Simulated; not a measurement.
# CoTe₂: which moments are parallel?

Mattagamite (CoTe₂) (space group Pnnm, No. 58). Collinear spins, PBEsol+U. Red arrows stand for moments up, blue ones for moments down; the arrows' direction in space is only a way to draw them. Other atoms are drawn small. Thin lines mark a cell that repeats in the calculation.

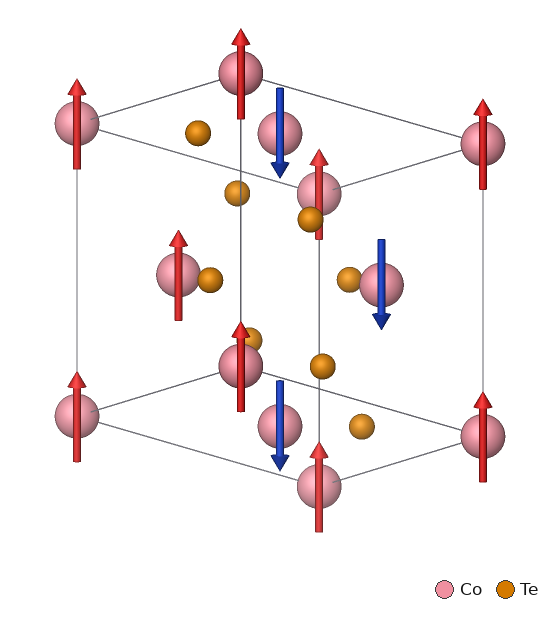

The Co atoms carry 1.18 μB each, as the program attributes them to the atoms. Counted once each, as many moments point up as down, so the order is antiferromagnetic; the picture shows some atoms more than once. Seen from any one Co atom, both Co at 3.88 Å are antiparallel; of the 8 Co at 4.55 Å, 4 are parallel and 4 antiparallel; both Co at 5.30 Å are antiparallel. One run doesn't tell whether another order has a lower energy.

The run (SCF, PBEsol+U, spin-polarised, CoTe2, 12 atoms, k-mesh 4×4×8, cutoff 420 eV) took 43 s on 4 threads of Arm Neoverse V2, shared host.
